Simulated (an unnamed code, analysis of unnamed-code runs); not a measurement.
## Reproducing a measured charge-transition level: Cr on the Ga site in GaP

How near does this set-up come to the measured charge-transition level? Subject: Cr on the Ga site in GaP. Set-up: PBE, 64-site cell, measured lattice, 420 eV, k: the single point 1/4 1/4 1/4 then 2x2x2 shifted 0.5 0.5 0.5. The model is a cell of 64 host atoms with 1 Ga taken out and 1 Cr put in. The level is the Fermi energy at which two charge states have equal formation energy, after a correction for the images of the charge. The measured lattice removes the functional's error in the volume.

**The experiment.** (0/-1) level above the valence-band top: 1.125 eV at 4.2 K, by two-step excitation of photoluminescence (optical) (quoted in “Electronic structure of transition-atom impurities in GaP”, 1985, V. A. Singh and Alex Zunger, quoting earlier work (1982)). (+1/0) level above the valence-band top: 0.5 eV, by quenching data and EPR; photocapacitance (quoted in “Electronic structure of transition-atom impurities in GaP”, 1985, V. A. Singh and Alex Zunger, quoting earlier work (1978)).

Program: the unnamed code. Level of theory: plane-wave PAW DFT, PBE; relaxation of all atoms of a defect supercell. Results are calculated unless marked as measured.

### 1. The structure

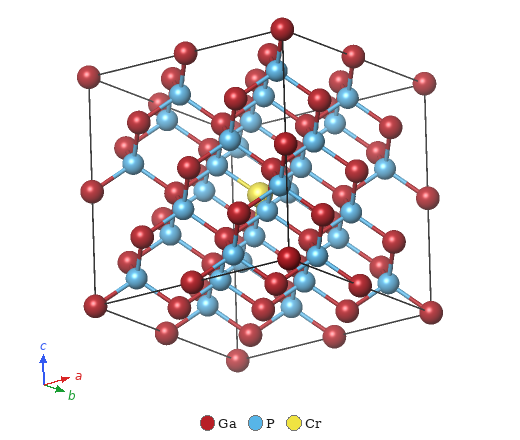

The cell as given, from a free direction (gallium red, phosphorus blue, chromium yellow). Bonds to atoms that aren't drawn are left out. Some periodic images of atoms are drawn too.

The cell holds 64 atoms: 31 Ga, 32 P and 1 Cr. Cell: a = 10.901 Å, b = 10.901 Å, c = 10.901 Å, α = 90.0°, β = 90.0°, γ = 90.0°. It derives from GaP (space group F-43m). Nearest the centre at fractional (0.500, 0.500, 0.500): Cr57 at 0.00 Å, P16 at 2.36 Å, P38 at 2.36 Å, P23 at 2.36 Å, P61 at 2.36 Å, Ga34 at 3.85 Å, Ga19 at 3.85 Å, Ga12 at 3.85 Å. The cell carries charge +1.

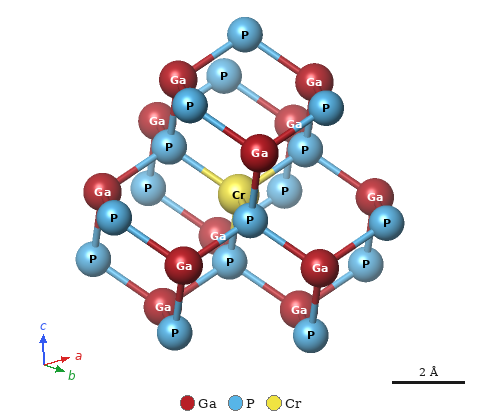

The atoms within 5 Å of the centre.

The host's primitive cell comes from a first run (plane-wave PAW DFT, PBE; relaxation of the host's atoms at the measured cell): vectors of 3.854, 3.854 and 3.854 Å. That is 20.24 Å³ an atom. The supercell is built on it.

### 2. Relaxation, charge +1

Every later number rests on the structure around the defect, so the atoms are relaxed at the host's lattice first.

relax0/input.yaml reads:

```yaml
relax:
  f_tol: 0.02
  max_steps: 80
  random_displacement: { amplitude: 0.05, seed: 570 }
crystal:
  lattice:
    - [10.901, 0.0, 0.0]
    - [0.0, 0.0, -10.901]
    - [0.0, 10.901, 0.0]
  atoms:
    - { symbol: Ga, position: [0.0, 0.0, 0.0] }
    - { symbol: Ga, position: [0.0, 0.25, 0.25] }
    - { symbol: Ga, position: [0.25, 0.0, 0.25] }
    - { symbol: Ga, position: [0.25, 0.25, 0.0] }
    - { symbol: P, position: [0.125, 0.125, 0.125] }
    - { symbol: P, position: [0.125, 0.375, 0.375] }
    - { symbol: P, position: [0.375, 0.125, 0.375] }
    - { symbol: P, position: [0.375, 0.375, 0.125] }
    - { symbol: Ga, position: [0.0, 0.0, 0.5] }
    - { symbol: Ga, position: [0.0, 0.25, 0.75] }
    - { symbol: Ga, position: [0.25, 0.0, 0.75] }
    - { symbol: Ga, position: [0.25, 0.25, 0.5] }
    - { symbol: P, position: [0.125, 0.125, 0.625] }
    - { symbol: P, position: [0.125, 0.375, 0.875] }
    - { symbol: P, position: [0.375, 0.125, 0.875] }
    - { symbol: P, position: [0.375, 0.375, 0.625] }
    - { symbol: Ga, position: [0.0, 0.5, 0.0] }
    - { symbol: Ga, position: [0.0, 0.75, 0.25] }
    - { symbol: Ga, position: [0.25, 0.5, 0.25] }
    - { symbol: Ga, position: [0.25, 0.75, 0.0] }
    - { symbol: P, position: [0.125, 0.625, 0.125] }
    - { symbol: P, position: [0.125, 0.875, 0.375] }
    - { symbol: P, position: [0.375, 0.625, 0.375] }
    - { symbol: P, position: [0.375, 0.875, 0.125] }
    - { symbol: Ga, position: [0.0, 0.5, 0.5] }
    - { symbol: Ga, position: [0.0, 0.75, 0.75] }
    - { symbol: Ga, position: [0.25, 0.5, 0.75] }
    - { symbol: Ga, position: [0.25, 0.75, 0.5] }
    - { symbol: P, position: [0.125, 0.625, 0.625] }
    - { symbol: P, position: [0.125, 0.875, 0.875] }
    - { symbol: P, position: [0.375, 0.625, 0.875] }
    - { symbol: P, position: [0.375, 0.875, 0.625] }
    - { symbol: Ga, position: [0.5, 0.0, 0.0] }
    - { symbol: Ga, position: [0.5, 0.25, 0.25] }
    - { symbol: Ga, position: [0.75, 0.0, 0.25] }
    - { symbol: Ga, position: [0.75, 0.25, 0.0] }
    - { symbol: P, position: [0.625, 0.125, 0.125] }
    - { symbol: P, position: [0.625, 0.375, 0.375] }
    - { symbol: P, position: [0.875, 0.125, 0.375] }
    - { symbol: P, position: [0.875, 0.375, 0.125] }
    - { symbol: Ga, position: [0.5, 0.0, 0.5] }
    - { symbol: Ga, position: [0.5, 0.25, 0.75] }
    - { symbol: Ga, position: [0.75, 0.0, 0.75] }
    - { symbol: Ga, position: [0.75, 0.25, 0.5] }
    - { symbol: P, position: [0.625, 0.125, 0.625] }
    - { symbol: P, position: [0.625, 0.375, 0.875] }
    - { symbol: P, position: [0.875, 0.125, 0.875] }
    - { symbol: P, position: [0.875, 0.375, 0.625] }
    - { symbol: Ga, position: [0.5, 0.5, 0.0] }
    - { symbol: Ga, position: [0.5, 0.75, 0.25] }
    - { symbol: Ga, position: [0.75, 0.5, 0.25] }
    - { symbol: Ga, position: [0.75, 0.75, 0.0] }
    - { symbol: P, position: [0.625, 0.625, 0.125] }
    - { symbol: P, position: [0.625, 0.875, 0.375] }
    - { symbol: P, position: [0.875, 0.625, 0.375] }
    - { symbol: P, position: [0.875, 0.875, 0.125] }
    - { symbol: Cr, position: [0.5, 0.5, 0.5], spin: 2.0 }
    - { symbol: Ga, position: [0.5, 0.75, 0.75] }
    - { symbol: Ga, position: [0.75, 0.5, 0.75] }
    - { symbol: Ga, position: [0.75, 0.75, 0.5] }
    - { symbol: P, position: [0.625, 0.625, 0.625] }
    - { symbol: P, position: [0.625, 0.875, 0.875] }
    - { symbol: P, position: [0.875, 0.625, 0.875] }
    - { symbol: P, position: [0.875, 0.875, 0.625] }
  host:
    repeats: [2, 2, 2]
    atoms:
      - { symbol: Ga, position: [0.0, 0.0, 0.0] }
      - { symbol: Ga, position: [0.0, 0.5, 0.5] }
      # ... 6 more atoms of the perfect host
total_charge: 1
basis:
  ecutwfc: 420
  xc_grid: 2
hamiltonian:
  xc: pbe
kpoints:
  mp_grid: { grid: [1, 1, 1], shift: [0.25, 0.25, 0.25] }
magnetization:
  spin_polarized: true
  initial_magnetization: 2
  spin_locking: { lock_magnetization: hard }
scf:
  occupations: { method: fermi_dirac, width: 0.01 }
  max_iter: 120
output:
  forces: true
  charged_corrections:
    epsilon: 10.37
    static_epsilon: 12.42
    defect_position: [0.5, 0.5, 0.5]
checkpoint:
  write: "../relax0.run"
  compress: false
  write_wavefunctions: true
  write_every: 100000
```

Started as:

```sh
dft run input.yaml --threads 32 --pin off --max-ram 84787MiB --backend cuda --events-out ev --progress --plain --runs-dir out --max-vram 78GiB
```

Numbers of over 12 decimals in the logs are rounded to 6 here.

What it wrote:

```text
[... repeated set-up lines and file paths are left out, and long positions are rounded to six places ...]
Engine: dft, aarch64-unknown-linux-gnu
Pseudopotentials: kind: paw
Pseudopotential: Ga, paw, valence charge 13, recommended cutoff 420 eV (normal), Ga.paw
Pseudopotential: P, paw, valence charge 5, recommended cutoff 420 eV (normal), P.paw
Pseudopotential: Cr, paw, valence charge 14, recommended cutoff 420 eV (normal), Cr.paw
Functional definition: PBE
  parameter kappa = 0.804
  parameter beta = 0.066725
  exchange = pbe_x(kappa = kappa, mu = beta*pi^2/3)
  correlation = pbe_c(beta = beta)
device memory: the entry about to start is reckoned to put 7.9 GiB on a device that reports 168.2 GiB free (of which the cap on the GPU budget leaves the run 78.0 GiB)
GPU FFT provider: cuFFT
GPU libraries: cuBLAS 13.8.1, cuFFT 12.4.0, cuSOLVER 12.3.2
GPU matrix products: emulated (plane waves: as basis.precision tells), large ones in fixed point in workspaces of 1.00 GiB
Crystal: 64 atoms, lattice volume = 1295.385 Å³
Basis set: ecut = 420 eV, 25341 PW (Γ), exchange–correlation on 150×150×150 points (8 copies of the dense FFT grid, shifted against one another)
Bands: 353, of which v1, the nominal top of the filled ones, is band 288 counted from 1 (287 counted from 0)
Symmetry: 1 space group operations
k-points: 1
Non-local potential: Ga, projectors of the file, l = 0: 2, l = 1: 2, l = 2: 3, l = 3: 1
Non-local potential: P, projectors of the file, l = 0: 2, l = 1: 2, l = 2: 2
Non-local potential: Cr, projectors of the file, l = 0: 3, l = 1: 2, l = 2: 3, l = 3: 1
PAW form: soft (Blöchl's): semilocal exchange-correlation on the pseudo side does not see the compensation charge
PAW one-centre angular grid: Ga, 590 points (default); XC on 64 Gauss nodes
PAW one-centre angular grid: P, 110 points (default); XC on 64 Gauss nodes
PAW one-centre angular grid: Cr, 590 points (default); XC on 64 Gauss nodes
Initial density: superposition of atomic densities (chi_scale 0.1, normalization cell)
Starting moments: Σ|m| = 2 μB on 1 of 64 sites
Initial wavefunctions: pseudopotential atomic-orbital guess
GPU buffer pool allocated for 421875 grid points (all kernels)
GPU transforms: local potential and band sums: pruned to the plane-wave sphere, on 75×75×75
Functional: x = pbe(κ = 0.804, μ = 0.219515), c = pbe(β = 0.066725)
SCF iter   1: F=—  HF=-144873.323494 eV  |Δ(HF+E_count)|=         —  Δρ=2.63e-2 (↑2.63e-2 ↓2.63e-2)  dr2=3.98e1  dr2_m=1.07e-1  M=2.000 μB ∫|m|=2.447 μB  Hψ=2869
preconditioner: auto → Resta (q_TF=auto, 2.384 Å⁻¹)  ε∞=4.4  [insulator: Δε(μ)=0.931 eV  Ē_g=13.308 eV  σ=0.010 eV  W_gap=1.00  n_scr=304 (ndim 8)  ℏωp=24.6 eV  f_vac=0.000  D(μ)=0.00/eV (n_scr^D=0)  ε∞_Penn≈4.4]
spin=Collinear: Resta preconditioning applied to the charge; magnetization (m = ρ↑ − ρ↓) channel mixes plain (no charge-response kernel on spin).
SCF iter   2: F=—  HF=-144868.199435 eV  |Δ(HF+E_count)|=    5.12e0  Δρ=1.72e-2 (↑1.71e-2 ↓1.72e-2)  dr2=1.40e1  dr2_m=1.59e-1  M=2.000 μB ∫|m|=2.523 μB  Hψ=1416
SCF iter   3: F=—  HF=-144865.485615 eV  |Δ(HF+E_count)|=    2.71e0  Δρ=8.14e-3 (↑7.62e-3 ↓8.14e-3)  dr2=2.98e0  dr2_m=1.53e-2  M=2.000 μB ∫|m|=2.649 μB  Hψ=1357
SCF iter   4: F=—  HF=-144865.185813 eV  |Δ(HF+E_count)|=   3.00e-1  Δρ=2.84e-3 (↑2.84e-3 ↓1.99e-3)  dr2=3.09e-1  dr2_m=1.25e-2  M=2.000 μB ∫|m|=2.826 μB  Hψ=1305
SCF iter   5: F=—  HF=-144865.263097 eV  |Δ(HF+E_count)|=   7.73e-2  Δρ=1.03e-3 (↑7.97e-4 ↓1.03e-3)  dr2=4.70e-2  dr2_m=1.73e-3  M=2.000 μB ∫|m|=2.925 μB  Hψ=1422
SCF iter   6: F=—  HF=-144865.275035 eV  |Δ(HF+E_count)|=         —  Δρ=9.11e-4 (↑8.76e-4 ↓9.11e-4)  dr2=6.21e-3  dr2_m=7.87e-3  M=2.000 μB ∫|m|=3.067 μB  Hψ=1296
SCF iter   7: F=—  HF=-144865.281597 eV  |Δ(HF+E_count)|=   6.56e-3  Δρ=5.49e-4 (↑5.49e-4 ↓4.77e-4)  dr2=1.81e-3  dr2_m=2.51e-3  M=2.000 μB ∫|m|=3.107 μB  Hψ=1292
SCF iter   8: F=—  HF=-144865.284432 eV  |Δ(HF+E_count)|=   2.84e-3  Δρ=3.17e-5 (↑2.13e-5 ↓3.17e-5)  dr2=3.31e-5  dr2_m=2.33e-6  M=2.000 μB ∫|m|=3.151 μB  Hψ=1296
SCF iter   9: F=—  HF=-144865.284465 eV  |Δ(HF+E_count)|=   3.27e-5  Δρ=2.16e-5 (↑2.16e-5 ↓9.87e-6)  dr2=1.27e-5  dr2_m=1.25e-6  M=2.000 μB ∫|m|=3.154 μB  Hψ=1422
SCF iter  10: F=—  HF=-144865.284463 eV  |Δ(HF+E_count)|=   1.61e-6  Δρ=1.29e-5 (↑1.29e-5 ↓3.60e-6)  dr2=4.06e-6  dr2_m=4.18e-7  M=2.000 μB ∫|m|=3.155 μB  Hψ=1274
SCF iter  11: F=-144865.284464 eV  HF=-144865.284464 eV  |Δ(HF+E_count)|=   5.97e-7  Δρ=1.88e-6 (↑1.88e-6 ↓1.70e-6)  dr2=3.48e-7  dr2_m=3.75e-9  M=2.000 μB ∫|m|=3.155 μB  Hψ=2126
SCF 1 converged in 11 iterations: F = -144865.284464 eV  dr2 = 3.48e-7
  greatest PAW one-centre occupation: 1.000 electrons in one spin orbital (limit 2), on the Cr atom at site 56 (counted from 0), in its partial waves of l = 0
relax step   1: F+E_penalty+E_count = -144865.28446361 eV  Δ(F+E_penalty+E_count) = +0.000e0 eV  max|allowed force component| = 1.014e0 eV/Å  Δτ_max = 0.0000 Å  (11 SCF iters, dr2 threshold 1.00e-5 eV, accepted)
[... the SCF cycles and remarks between the steps are left out from here to the last step ...]
relax step   2: F+E_penalty+E_count = -144866.10542863 eV  Δ(F+E_penalty+E_count) = -8.210e-1 eV  max|allowed force component| = 3.545e-1 eV/Å  Δτ_max = 0.0703 Å  (6 SCF iters, dr2 threshold 6.42e-5 eV, accepted)
relax step   3: F+E_penalty+E_count = -144866.18157359 eV  Δ(F+E_penalty+E_count) = -7.614e-2 eV  max|allowed force component| = 2.227e-1 eV/Å  Δτ_max = 0.1101 Å  (7 SCF iters, dr2 threshold 7.85e-6 eV, accepted)
relax step   4: F+E_penalty+E_count = -144866.21084734 eV  Δ(F+E_penalty+E_count) = -2.927e-2 eV  max|allowed force component| = 3.379e-2 eV/Å  Δτ_max = 0.0766 Å  (7 SCF iters, dr2 threshold 6.06e-6 eV, accepted)
relax step   5: F+E_penalty+E_count = -144866.19571226 eV  Δ(F+E_penalty+E_count) = +1.514e-2 eV  max|allowed force component| = 1.385e-1 eV/Å  Δτ_max = 0.0689 Å  (9 SCF iters, rejected (line search))
SCF iter   1: F=—  HF=-144866.204412 eV  |Δ(HF+E_count)|=         —  Δρ=1.51e-3 (↑1.51e-3 ↓1.15e-3)  dr2=3.71e-2  dr2_m=1.04e-2  M=2.000 μB ∫|m|=2.909 μB  Hψ=2216
SCF iter   2: F=—  HF=-144866.209651 eV  |Δ(HF+E_count)|=   5.24e-3  Δρ=6.05e-4 (↑6.05e-4 ↓4.95e-4)  dr2=4.92e-3  dr2_m=1.83e-3  M=2.000 μB ∫|m|=2.914 μB  Hψ=1423
SCF iter   3: F=—  HF=-144866.211900 eV  |Δ(HF+E_count)|=   2.25e-3  Δρ=1.25e-4 (↑1.25e-4 ↓9.91e-5)  dr2=3.16e-4  dr2_m=4.80e-5  M=2.000 μB ∫|m|=2.911 μB  Hψ=1368
SCF iter   4: F=—  HF=-144866.211983 eV  |Δ(HF+E_count)|=   8.28e-5  Δρ=4.89e-5 (↑4.89e-5 ↓3.65e-5)  dr2=5.70e-5  dr2_m=4.06e-6  M=2.000 μB ∫|m|=2.913 μB  Hψ=1340
SCF iter   5: F=—  HF=-144866.212000 eV  |Δ(HF+E_count)|=   1.67e-5  Δρ=1.42e-5 (↑1.42e-5 ↓1.39e-5)  dr2=4.94e-6  dr2_m=9.45e-7  M=2.000 μB ∫|m|=2.912 μB  Hψ=1330
SCF iter   6: F=—  HF=-144866.212006 eV  |Δ(HF+E_count)|=   6.66e-6  Δρ=3.53e-6 (↑3.32e-6 ↓3.53e-6)  dr2=5.66e-7  dr2_m=5.43e-8  M=2.000 μB ∫|m|=2.911 μB  Hψ=1421
SCF iter   7: F=—  HF=-144866.212007 eV  |Δ(HF+E_count)|=   4.88e-7  Δρ=1.36e-6 (↑1.36e-6 ↓1.19e-6)  dr2=8.08e-8  dr2_m=3.84e-9  M=2.000 μB ∫|m|=2.911 μB  Hψ=1283
SCF iter   8: F=-144866.212007 eV  HF=-144866.212007 eV  |Δ(HF+E_count)|=   1.25e-8  Δρ=7.73e-7 (↑7.73e-7 ↓5.84e-7)  dr2=1.95e-8  dr2_m=5.45e-10  M=2.000 μB ∫|m|=2.911 μB  Hψ=2575
SCF 6 converged in 8 iterations: F = -144866.212007 eV  dr2 = 1.95e-8
relax step   6: F+E_penalty+E_count = -144866.21200694 eV  Δ(F+E_penalty+E_count) = -1.160e-3 eV  max|allowed force component| = 8.945e-3 eV/Å  Δτ_max = 0.0069 Å  (8 SCF iters, accepted)
NSCF: frozen V_eff on 1 k-points
the band table was solved once a step of the walk had ended and its energy, with any forces and stress, was formed, with the checks that follow a solve (3087 applications of the Hamiltonian). They found nothing against the state; [...]
SCF converged after 8 iterations
Stability checked in part: among states of this total moment the steps that led to this state did not find it unstable. No probe was made; neither looks for a lower state of another moment (fixed_total_moment; see scf.lower_state_search)
Magnetization: 2.0000 μB (289.0000 up, 287.0000 down)
Absolute magnetization: 2.9094 μB (∫|ρ↑−ρ↓|, with the PAW one-centre terms)
Spin contamination: 0.1559 ħ² per cell (⟨S²⟩ above its minimum at these occupations)
Per-site moments (μB) at R_I (Å): [(-0.00059834, 0.971611), (3.529612919500372e-5, 0.972398), (3.5861290930439076e-5, 0.972423), [... 6 left out ...]
Free energy (F): -144866.212007 eV
Harris-Foulkes:  -144866.212007 eV  (|F-HF|=2.53e-8)
Internal energy: -144866.212007 eV  (E = F + TS)
E sigma→0 (E₀):  -144866.212007 eV
Fermi energy:    7.157472 (↑ 7.153933, ↓ 7.399376) eV
--- Per-component energies (eV) ---
  E_band       = -2106.165438
  E_kinetic    = 6171.456481
  E_local      = -70313.338508  (includes V_loc(G=0)·N_el)
  E_nonlocal   = 14336.484472
  E_hartree    = 32424.682981
  E_xc         = -4242.524669
  E_vxc        = -3911.936077  (∫ρ·V_xc dr)
  E_paw        = -81075.262248  (= ΣΔE_a)
  E_vpaw       = -13238.203994  (= ΣTr[D̂ρ^β])
  E_aug_tail   = -0.002855  (compensation charges beyond the density's cutoff)
  E_ewald      = -42167.707662
  E_smearing   = -0.000000  (= −TS)
  E_closure    = -0.000000  (closes the sum)
  E_deformation_potential = 13.487362  (in the stress; not in F)
  Σ components = -144866.212007   (vs F -144866.212007, Δ=0.00e0)
--- Forces (eV/Å), atoms counted from 1 ---
  atom   1  Ga    -0.00291008    -0.00081437     0.00283038
  atom   2  Ga    -0.00417482    -0.00212945     0.00370494
  [... 4 atoms left out ...]
  [... 58 more lines of this table ...]
  max |Σ_I F_I| component: 4.99e-5 eV/Å
--- Charged-cell corrections in eV (Makov–Payne, q = +1.000 e, ε = 12.420) ---
  F (periodic)     = -144866.212007  (uncorrected; the corrections below are reported, never added to it)
  E_corr1          = +0.150882  (monopole, q²α_M/2εL)
  F Makov-Payne    = -144866.061124  (F + E_corr1; no measured alignment; for a localised charge, not one spread in a band: unchecked)
  no potential alignment in this run, which stands beside a crystal: run the host's input off dft write-host-input, and read the two finished runs by dft place-levels (neither reads a slab, a wire or a sheet, whose cell leaves a vacuum)
--- Band table (eV) ---
  k-point 0 ↑: bands = ["-65.4987", "-36.9400", "-36.8282", "-36.8280", "-7.5415", "-7.5414", "-7.5410", "-7.5351", "-7.5324", "-7.5324", [... rest cut ...]
  k-point 0 ↓: bands = ["-63.3589", "-34.8028", "-34.7431", "-34.7426", "-7.5408", "-7.5407", "-7.5398", "-7.5337", "-7.5317", "-7.5317", [... rest cut ...]
--- Relaxed structure (6 steps of the walk, 5 accepted, 0 SCFs on fresh bases) ---
  F+E_penalty+E_count = -144866.21200694 eV   max|allowed force component| = 8.945e-3 eV/Å
  atoms:
    - { symbol: Ga, position: [0.000456, 0.000373, 0.000288] }
    - { symbol: Ga, position: [0.000813, 0.250388, 0.250281] }
    [... 4 atoms left out ...]
  [... 58 more lines of this table ...]
```

The job ended after 10 s (1 × NVIDIA GB200 with 32 threads of Arm Neoverse V2, shared host; peak memory 2 GiB; 32 s of CPU time).

Relaxation path:

| step | energy less that of the first step (eV) | largest force component (eV/Å) |
| --- | --- | --- |
| 1 | 0.0000 | 1.0137 |
| 2 | -0.8210 | 0.3545 |
| 3 | -0.8971 | 0.2227 |
| 4 | -0.9264 | 0.0338 |
| 5 | -0.9112 | 0.1385 |
| 6 | -0.9275 | 0.0089 |

Relaxation step 5 was tried and not accepted.

The atoms that moved most (Å, from the sites as typed, ahead of the random displacement, the mean shift of all atoms taken out):

| atom | dx | dy | dz | length |
| --- | --- | --- | --- | --- |
| P61 | -0.076 | -0.075 | 0.076 | 0.131 |
| Cr57 | -0.035 | -0.034 | 0.035 | 0.060 |
| P38 | -0.017 | 0.037 | -0.036 | 0.054 |
| P16 | 0.037 | -0.016 | -0.036 | 0.054 |
| P23 | 0.036 | 0.036 | 0.017 | 0.054 |
| Ga42 | 0.029 | 0.011 | 0.004 | 0.031 |
| Ga44 | 0.010 | 0.028 | 0.003 | 0.030 |
| Ga50 | 0.028 | -0.003 | -0.010 | 0.030 |

Neighbours of Cr57 at the end:

| atom | distance (Å) |
| --- | --- |
| P61 | 2.289 |
| P16 | 2.289 |
| P23 | 2.289 |
| P38 | 2.290 |
| Ga12 | 3.806 |
| Ga19 | 3.806 |
| Ga34 | 3.806 |
| Ga27 | 3.863 |
| Ga50 | 3.864 |
| Ga28 | 3.864 |
| Ga44 | 3.864 |
| Ga51 | 3.864 |
| Ga42 | 3.865 |
| Ga59 | 3.888 |
| Ga60 | 3.888 |
| Ga58 | 3.889 |

Read from the output:

| Quantity | Value |
| --- | --- |
| free energy | -144866.2120 eV |
| total moment | 2 μB |
| integral of the absolute spin density | 2.909 μB |
| spin contamination | 0.1559 |

The other runs of this kind differ in structure, charge or spin alone:

| run | outcome | energy less the first (eV) | moment (μB) | time |
| --- | --- | --- | --- | --- |
| relaxation, charge +1 | converged | 0.0000 | 2.00 | 10 s |
| relaxation, charge 0 | converged | 7.4645 | 3.00 | 11 s |

The relaxation ends 14 meV an atom lower than the displaced start, with a largest force component of 0.0089 eV/Å.

[end of part 1 of 2]

[Logs are printed without paths, hosts, clocks, repeated set-up lines and the standing remarks that a program may print on its own settings, such as how far it seeks lower states.]

[Hosts, paths, dates, database ids (printed as entryN), source tags and the programs' standing remarks are cut or masked in the printed files.]

[For some hosts the program warned that the k-mesh of the response run may be too coarse for force constants and the static dielectric constant; such warnings are not shown here.]
